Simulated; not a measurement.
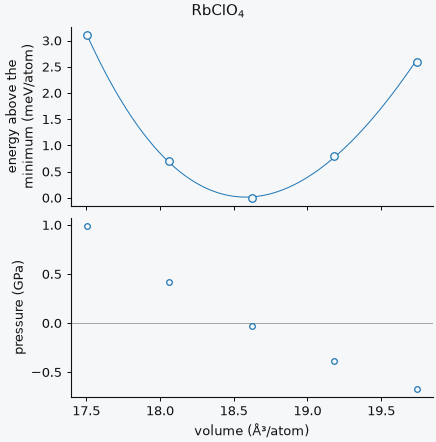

The figure shows the energy above the minimum and pressure against volume for RbClO₄, space group F-43m (No. 216).

Structure:
```
Rb Cl O
1.0
     0.00000    3.82287    3.82287
     3.82287    0.00000    3.82287
     3.82287    3.82287    0.00000
Rb Cl O
1 1 4
Direct
  0.50000 0.50000 0.50000
  0.00000 0.00000 0.00000
  0.11014 0.11014 0.11014
  0.66958 0.11014 0.11014
  0.11014 0.11014 0.66958
  0.11014 0.66958 0.11014
```

Computed with an electronic-structure code: third-order Birch-Murnaghan fit to density functional energies at scaled volumes of the given relaxed cell, shape and atoms relaxed at each volume (as far as symmetry leaves them free); energies count from the fitted minimum; plane waves with PAW datasets, Γ-centred k mesh. Level: PBEsol, no spin polarisation.

- wave cutoff: 420 eV
- k mesh: 6×6×6
- occupations: Gaussian
- smearing width: 0.02 eV

How stiff is the solid, and where is its volume at rest?

Answer. A third-order Birch–Murnaghan fit gives V0 = 18.58 Å³/atom, B0 = 13.6 GPa.

What does the pressure do across the range?

Answer. It falls from 0.99 GPa at volume 17.505 Å³/atom to −0.67 GPa at 19.740 Å³/atom, and changes sign near 18.59 Å³/atom.

Wall time of the runs with 6 atoms in the input, where recorded: PBEsol cell relaxation, 7.9 s; PBEsol relaxation (4 runs), 14 to 16 s each. They ran on one thread of Intel Xeon Platinum 8124M (Skylake/Cascade Lake). Each time covers all that its run computed. The hosts were shared with other jobs. The program was a development build.
